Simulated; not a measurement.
**Charge state +2 of V_Si in Si (Fd-3m)**

Aim: the structure, spin and electronic states of V_Si in Si (Fd-3m) with charge +2. The model is a cell of 54 host atoms with 1 Si taken out.

Program: an electronic-structure code. Level of theory: plane-wave PAW DFT, PBEsol; relaxation and single points of a defect supercell at fixed charge in a uniform background. Results are calculated unless marked as measured.

## 1. Set-up

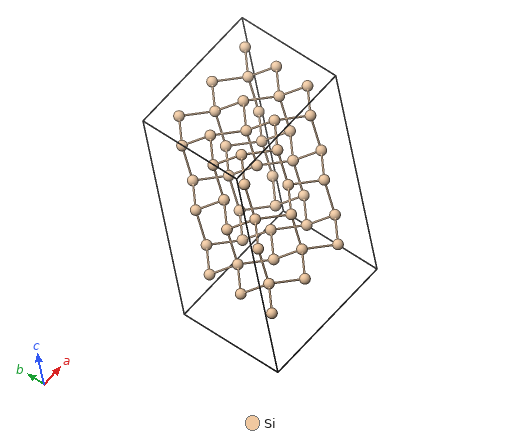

Start, viewed slightly off an axis; silicon light orange.

The cell holds 53 atoms: 53 Si. Its edges and angles: a = 11.527 Å, b = 11.527 Å, c = 11.527 Å, α = 60.0°, β = 60.0°, γ = 60.0°. It derives from Si (space group Fd-3m). Nearest the centre at fractional (0.500, 0.500, 0.500): Si25 at 2.35 Å, Si21 at 2.35 Å, Si9 at 2.35 Å, Si27 at 2.35 Å, Si39 at 3.84 Å, Si45 at 3.84 Å, Si33 at 3.84 Å, Si31 at 3.84 Å. The cell carries charge +2.

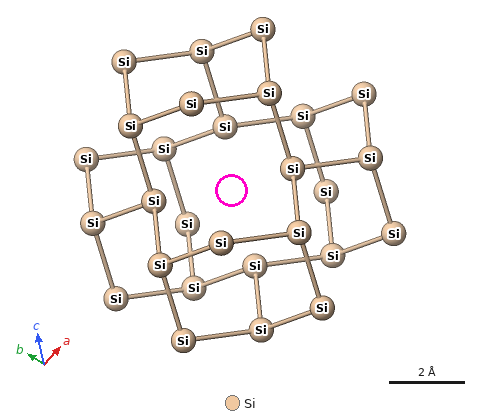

The atoms within 5 Å of the centre. A ring marks the centre wherever it is empty.

As a file:

```xyz
53
Lattice="0.0000 8.1506 8.1506 8.1506 0.0000 8.1506 8.1506 8.1506 0.0000" Properties=species:S:1:pos:R:3 pbc="T T T"
Si    4.0753    4.0753    4.0753
Si    2.7169    2.7169    2.7169
Si    6.7922    6.7922    4.0753
Si    5.4337    5.4337    2.7169
Si    9.5090    9.5090    4.0753
Si    8.1506    8.1506    2.7169
Si    6.7922    4.0753    6.7922
Si    5.4337    2.7169    5.4337
Si    9.5090    6.7922    6.7922
Si    8.1506    5.4337    5.4337
Si   12.2259    9.5090    6.7922
Si   10.8674    8.1506    5.4337
Si    9.5090    4.0753    9.5090
Si    8.1506    2.7169    8.1506
Si   12.2259    6.7922    9.5090
Si   10.8674    5.4337    8.1506
Si   14.9427    9.5090    9.5090
Si   13.5843    8.1506    8.1506
Si    4.0753    6.7922    6.7922
Si    2.7169    5.4337    5.4337
Si    6.7922    9.5090    6.7922
Si    5.4337    8.1506    5.4337
Si    9.5090   12.2259    6.7922
Si    8.1506   10.8674    5.4337
Si    6.7922    6.7922    9.5090
Si    5.4337    5.4337    8.1506
Si    9.5090    9.5090    9.5090
Si   12.2259   12.2259    9.5090
Si   10.8674   10.8674    8.1506
Si    9.5090    6.7922   12.2259
Si    8.1506    5.4337   10.8674
Si   12.2259    9.5090   12.2259
Si   10.8674    8.1506   10.8674
Si   14.9427   12.2259   12.2259
Si   13.5843   10.8674   10.8674
Si    4.0753    9.5090    9.5090
Si    2.7169    8.1506    8.1506
Si    6.7922   12.2259    9.5090
Si    5.4337   10.8674    8.1506
Si    9.5090   14.9427    9.5090
Si    8.1506   13.5843    8.1506
Si    6.7922    9.5090   12.2259
Si    5.4337    8.1506   10.8674
Si    9.5090   12.2259   12.2259
Si    8.1506   10.8674   10.8674
Si   12.2259   14.9427   12.2259
Si   10.8674   13.5843   10.8674
Si    9.5090    9.5090   14.9427
Si    8.1506    8.1506   13.5843
Si   12.2259   12.2259   14.9427
Si   10.8674   10.8674   13.5843
Si   14.9427   14.9427   14.9427
Si   13.5843   13.5843   13.5843
```

Screening for the image-charge correction: ε∞ = 13.29, ε0 = 13.29, computed on the host (DFPT, PBEsol).

The cell's shortest repeat is 11.5 Å.

## 2. Geometry, PBEsol

Random displacements of about 0.05 Å break the site symmetry at the start, so that the relaxation can reach a distorted minimum if there is one. Forces are taken at the zone centre alone. The cell holds 2 electrons fewer than the neutral one, with a uniform background that keeps it neutral on the whole.

qp2.relax/input.yaml

```yaml
crystal:
  lattice:
    - [0.0, 2.71686156, 2.71686156]
    - [2.71686156, 0.0, 2.71686156]
    - [2.71686156, 2.71686156, 0.0]
  atoms:
    - { symbol: Si, position: [0.75, 0.75, 0.75] }
    - { symbol: Si, position: [0.5, 0.5, 0.5] }
  supercell: [3, 3, 3]
  defects: [{ vacancy: 27 }]
total_charge: 2
basis:
  ecutwfc: 420
  xc_grid: 2
hamiltonian:
  xc: pbesol
kpoints:
  mp_grid: { grid: [1, 1, 1] }
scf:
  occupations: { method: fixed }
  max_iter: 60
output:
  forces: true
  charged_corrections: { epsilon: 13.29, static_epsilon: 13.29 }
relax:
  f_tol: 0.02
  max_steps: 80
  random_displacement: { amplitude: 0.05, seed: 6600 }
checkpoint:
  write: "../qp2.relax.run"
  compress: false
  write_wavefunctions: true
  write_every: 100000
```

Launch:

```sh
> dft run input.yaml --threads 4 --pin off --max-ram 6594MiB --backend cpu --events-out ev --progress --plain --runs-dir out
```

Numbers of over 12 decimals in the logs are rounded to 6 here.

The program printed:

```text
[... repeated set-up lines and file paths are left out, and long positions are rounded to six places ...]
Engine: dft, aarch64-unknown-linux-gnu
Pseudopotentials: kind: paw
Pseudopotential: Si, paw, valence charge 4, recommended cutoff 420 eV (normal), Si.paw
Functional definition: PBEsol
  exchange = pbesol_x
  correlation = pbesol_c
Crystal: 53 atoms, lattice volume = 1082.920 Å³
Basis set: ecut = 420 eV, 21187 PW (Γ), exchange–correlation on 160×160×160 points (8 copies of the dense FFT grid, shifted against one another)
Bands: 158, of which v1, the nominal top of the filled ones, is band 105 counted from 1 (104 counted from 0)
Symmetry: 1 space group operations
k-points: 1
Non-local potential: Si, projectors of the file, l = 0: 2, l = 1: 2, l = 2: 2
PAW form: soft (Blöchl's): semilocal exchange-correlation on the pseudo side does not see the compensation charge
PAW frozen core: Si, regenerated for the run's functional, and the local potential with it (the file was generated under x = pbe(κ = 0.804, μ = 0.219515), c = pbe(β = 0.066725))
PAW one-centre angular grid: Si, 110 points (default); XC on 64 Gauss nodes
Initial density: superposition of atomic densities (neutral atoms scaled as one to the charged cell's electrons: chi_scale 0, normalization atom), corrected by the library's trained network
Initial wavefunctions: pseudopotential atomic-orbital guess
Functional: x = pbesol(κ = 0.804, μ = 0.123457), c = pbesol(β = 0.046)
SCF iter   1: F=—  HF=-32932.774862 eV  |F-HF|=—  |Δ(HF+E_count)|=         —  Δρ=7.37e-3  dr2=3.57e0  ethr=1.77e-3  ⟨swp⟩=5.0  Hψ=558  notcnv=0  defer=48
preconditioner: auto → Resta (q_TF=auto, 2.076 Å⁻¹)  ε∞=6.1  [insulator: Δε(μ)=0.777 eV  Ē_g=7.208 eV  n_scr=168 (ndim 8)  ℏωp=16.4 eV  f_vac=0.000  ε∞_Penn≈6.1]
SCF iter   2: F=—  HF=-32932.150497 eV  |F-HF|=—  |Δ(HF+E_count)|=   6.24e-1  Δρ=3.26e-3  dr2=4.29e-1  ethr=1.70e-3  ⟨swp⟩=2.0  Hψ=175  notcnv=0  defer=47
SCF iter   3: F=—  HF=-32932.053341 eV  |F-HF|=—  |Δ(HF+E_count)|=   9.72e-2  Δρ=1.16e-3  dr2=2.81e-2  ethr=2.04e-4  ⟨swp⟩=2.0  Hψ=183  notcnv=0  defer=51
SCF iter   4: F=—  HF=-32932.049438 eV  |F-HF|=—  |Δ(HF+E_count)|=   3.90e-3  Δρ=3.27e-4  dr2=6.62e-3  ethr=1.34e-5  ⟨swp⟩=3.0  Hψ=197  notcnv=0  defer=51
SCF iter   5: F=—  HF=-32932.049746 eV  |F-HF|=—  |Δ(HF+E_count)|=   3.08e-4  Δρ=1.76e-4  dr2=1.37e-3  ethr=3.15e-6  ⟨swp⟩=2.0  Hψ=201  notcnv=0  defer=51
SCF iter   6: F=—  HF=-32932.049608 eV  |F-HF|=—  |Δ(HF+E_count)|=   1.38e-4  Δρ=3.46e-5  dr2=3.73e-5  ethr=6.53e-7  ⟨swp⟩=3.0  Hψ=202  notcnv=0  defer=51
SCF iter   7: F=-32932.049605 eV  HF=-32932.049606 eV  |F-HF|=1.30e-6  |Δ(HF+E_count)|=   1.05e-6  Δρ=7.56e-6  dr2=2.27e-6  ethr=4.76e-9  ⟨swp⟩=4.0  Hψ=442  notcnv=0
SCF 1 converged in 7 iterations: F = -32932.049605 eV  dr2 = 2.27e-6
  greatest PAW one-centre occupation: 0.645 electrons in one spin orbital (limit 2), on the Si atom at site 24 (counted from 0), in its partial waves of l = 0
relax step   1: F+E_penalty+E_count = -32932.04960519 eV  Δ(F+E_penalty+E_count) = +0.000e0 eV  max|allowed force component| = 1.512e0 eV/Å  Δτ_max = 0.0000 Å  (7 SCF iters, dr2 threshold 1.00e-5 eV, accepted)
[... the SCF cycles and remarks between the steps are left out from here to the last step ...]
relax step   2: F+E_penalty+E_count = -32933.26519535 eV  Δ(F+E_penalty+E_count) = -1.216e0 eV  max|allowed force component| = 3.547e-1 eV/Å  Δτ_max = 0.1598 Å  (5 SCF iters, dr2 threshold 1.00e-4 eV, accepted)
relax step   3: F+E_penalty+E_count = -32933.41906290 eV  Δ(F+E_penalty+E_count) = -1.539e-1 eV  max|allowed force component| = 8.724e-2 eV/Å  Δτ_max = 0.1110 Å  (5 SCF iters, dr2 threshold 7.86e-6 eV, accepted)
relax step   4: F+E_penalty+E_count = -32933.42607078 eV  Δ(F+E_penalty+E_count) = -7.008e-3 eV  max|allowed force component| = 1.684e-2 eV/Å  Δτ_max = 0.0256 Å  (6 SCF iters, dr2 threshold 4.76e-7 eV, accepted)
iter 1 solved again at ethr=2.41e-11 eV; its pass at ethr=3.10e-3 eV (dr2=5.06e-8 eV) is discarded
SCF iter   1: F=—  HF=-32933.426109 eV  |F-HF|=—  |Δ(HF+E_count)|=         —  Δρ=1.36e-6  dr2=5.05e-8  ethr=2.41e-11  ⟨swp⟩=1.0  Hψ=373  notcnv=0  defer=44
SCF iter   2: F=-32933.426071 eV  HF=-32933.426071 eV  |F-HF|=4.38e-9  |Δ(HF+E_count)|=   3.85e-5  Δρ=8.81e-7  dr2=1.88e-8  ethr=2.40e-11  ⟨swp⟩=4.0  Hψ=431  notcnv=0
SCF 5 converged in 2 iterations: F = -32933.426071 eV  dr2 = 1.88e-8
relax step   5: F+E_penalty+E_count = -32933.42607080 eV  Δ(F+E_penalty+E_count) = -1.339e-8 eV  max|allowed force component| = 1.685e-2 eV/Å  Δτ_max = 0.0000 Å  (2 SCF iters, accepted)
NSCF: frozen V_eff on 1 k-points
the band table was solved once a step of the walk had ended and its energy, with any forces and stress, was formed, with the checks that follow a solve (954 applications of the Hamiltonian). They found nothing against the state; [...]
SCF converged after 2 iterations
Free energy (F): -32933.426071 eV
Harris-Foulkes:  -32933.426071 eV  (|F-HF|=4.38e-9)
Internal energy: -32933.426071 eV  (E = F + TS)
E sigma→0 (E₀):  -32933.426071 eV
Fermi energy:    5.798061 eV
--- Per-component energies (eV) ---
  E_band       = 209.965229
  E_kinetic    = 2141.679093
  E_local      = -1673.794661  (includes V_loc(G=0)·N_el)
  E_nonlocal   = 1368.394413
  E_hartree    = 482.013311
  E_xc         = -2875.647303
  E_vxc        = -2454.310510  (∫ρ·V_xc dr)
  E_paw        = -26449.148109  (= ΣΔE_a)
  E_vpaw       = -136.031057  (= ΣTr[D̂ρ^β])
  E_aug_tail   = 0.000302  (compensation charges beyond the density's cutoff)
  E_ewald      = -5928.595832
  E_core_change = 1.672715  (= ΣΔE_core)
  E_smearing   = -0.000000  (= −TS)
  E_closure    = 0.000000  (closes the sum)
  E_deformation_potential = 24.631532  (in the stress; not in F)
  Σ components = -32933.426071   (vs F -32933.426071, Δ=0.00e0)
--- Forces (eV/Å), atoms counted from 1 ---
  atom   1  Si     0.00033788    -0.00214858     0.00152105
  atom   2  Si    -0.00550941    -0.00043839    -0.00432141
  [... 6 atoms left out ...]
  atom   9  Si     0.00576977    -0.00629687    -0.00824584
  [... 2 atoms left out ...]
  atom  12  Si     0.00120280    -0.00693905    -0.00576681
  [... 8 atoms left out ...]
  atom  21  Si    -0.00523502     0.00935456    -0.00673369
  atom  22  Si     0.00154804    -0.00363689     0.00089005
  [... 2 atoms left out ...]
  atom  25  Si     0.00003946    -0.01092561     0.00465695
  atom  26  Si    -0.00565065    -0.00276982     0.00340223
  atom  27  Si     0.00016206    -0.00445935     0.01685036
  [... 1 atom left out ...]
  atom  29  Si     0.00385064     0.00473327    -0.00460958
  [... 1 atom left out ...]
  atom  31  Si    -0.00611218    -0.00159284     0.00814855
  [... 1 atom left out ...]
  atom  33  Si    -0.00093615     0.00871198     0.00291483
  [... 20 atoms left out ...]
  max |Σ_I F_I| component: 8.27e-6 eV/Å
--- Charged-cell corrections in eV (Makov–Payne, q = +2.000 e, ε = 13.290) ---
  F (periodic)     = -32933.426071  (uncorrected; the corrections below are reported, never added to it)
  E_corr1          = +0.609487  (monopole, q²α_M/2εL)
  F Makov-Payne    = -32932.816584  (F + E_corr1; no measured alignment; for a localised charge, not one spread in a band: unchecked)
  no potential alignment in this run, which stands beside a crystal: run the host's input off dft write-host-input, and read the two finished runs by dft place-levels (neither reads a slab, a wire or a sheet, whose cell leaves a vacuum)
--- Band table (eV) ---
  k-point 0: bands = ["-5.9116", "-4.6106", "-4.6101", "-4.6095", [... 150 left out ...] "9.9243", "9.9248", "10.3005", "10.3009"]
--- Relaxed structure (5 steps of the walk, 5 accepted, 0 SCFs on fresh bases) ---
  F+E_penalty+E_count = -32933.42607080 eV   max|allowed force component| = 1.685e-2 eV/Å
  atoms:
    - { symbol: Si, position: [0.249754, 0.250141, 0.250303] }
    - { symbol: Si, position: [0.166616, 0.167052, 0.167074] }
    [... 6 atoms left out ...]
    - { symbol: Si, position: [0.224696, 0.591915, 0.591953] }
    [... 2 atoms left out ...]
    - { symbol: Si, position: [0.168153, 0.498140, 0.836316] }
    [... 8 atoms left out ...]
    - { symbol: Si, position: [0.591476, 0.225208, 0.591867] }
    - { symbol: Si, position: [0.497623, 0.168342, 0.498187] }
    [... 2 atoms left out ...]
    - { symbol: Si, position: [0.591550, 0.591832, 0.225065] }
    - { symbol: Si, position: [0.497555, 0.497993, 0.168594] }
    - { symbol: Si, position: [0.591482, 0.591868, 0.592211] }
    [... 1 atom left out ...]
    - { symbol: Si, position: [0.497626, 0.498095, 0.836451] }
    [... 1 atom left out ...]
    - { symbol: Si, position: [0.497498, 0.836183, 0.168552] }
    [... 1 atom left out ...]
    - { symbol: Si, position: [0.497443, 0.836229, 0.498103] }
    [... 20 atoms left out ...]
```

Elapsed: 15 s, on 4 threads of Arm Neoverse V2, shared host; peak memory 0.94 GiB.

Relaxation path:

```tsv
step	energy less that of the first step (eV)	largest force component (eV/Å)
1	0.0000	1.5123
2	-1.2156	0.3547
3	-1.3695	0.0872
4	-1.3765	0.0168
5	-1.3765	0.0169
```

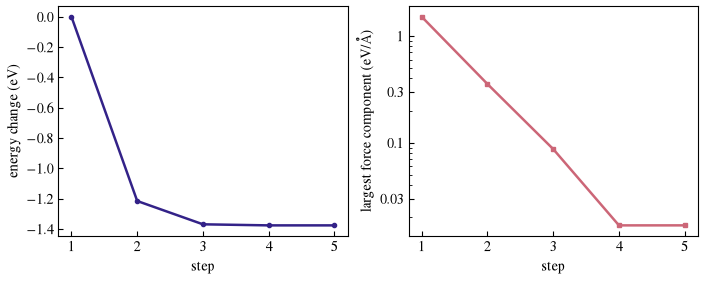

Energy and largest force along the relaxation.

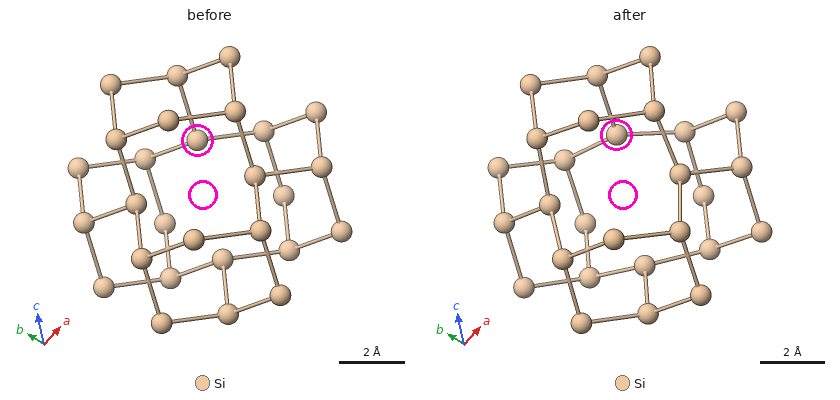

Before and after: the atoms that start within 5 Å of the centre. Si27, which moves most, is ringed if it is among them. A ring with no atom in it marks the empty centre.

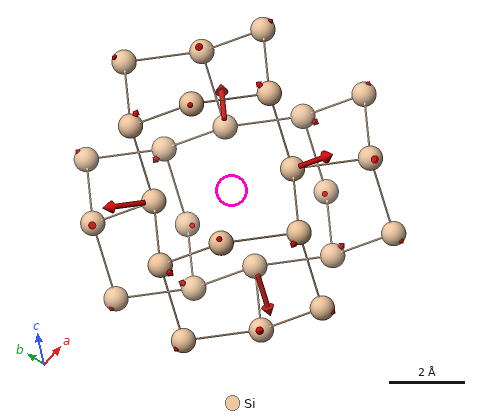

Displacements in the relaxation from the typed sites near the centre, exaggerated, the mean shift taken out; the longest in the cell stands for 0.24 Å. A ring marks the centre wherever it is empty.

The atoms that moved most (Å, from the sites as typed, ahead of the random displacement, the mean shift of all atoms taken out):

```tsv
atom	dx	dy	dz	length
Si27	0.138	0.139	0.136	0.238
Si25	-0.138	-0.136	0.136	0.237
Si9	0.136	-0.136	-0.136	0.236
Si21	-0.137	0.136	-0.136	0.236
Si39	-0.005	0.004	0.037	0.037
Si12	0.005	0.036	-0.003	0.037
Si26	-0.005	-0.004	-0.036	0.037
Si33	0.004	-0.036	0.003	0.037
```

The largest force component ends at 0.0169 eV/Å, within the tolerance of 0.02 eV/Å. The energy fell by 1.38 eV, counted from the randomly displaced start.

Neighbours of the ideal centre at the end:

```tsv
atom	distance (Å)
Si21	2.586
Si25	2.588
Si9	2.591
Si27	2.593
Si39	3.846
Si26	3.846
Si22	3.847
Si43	3.847
Si31	3.848
Si10	3.849
Si24	3.849
Si45	3.849
Si33	3.850
Si12	3.851
Si16	3.853
Si29	3.854
```

[end of part 1 of 2]

[Logs are printed without paths, hosts, clocks, repeated set-up lines and the standing remarks that a program may print on its own settings, such as how far it seeks lower states.]

[Hosts, paths, dates, database ids (printed as entryN), source tags and the programs' standing remarks are cut or masked in the printed files.]

[A defect's name tells the site on which it was built; relaxed atoms can leave that site.]

[For some hosts the program warned that the k-mesh of the response run may be too coarse for force constants and the static dielectric constant; such warnings are not shown here.]
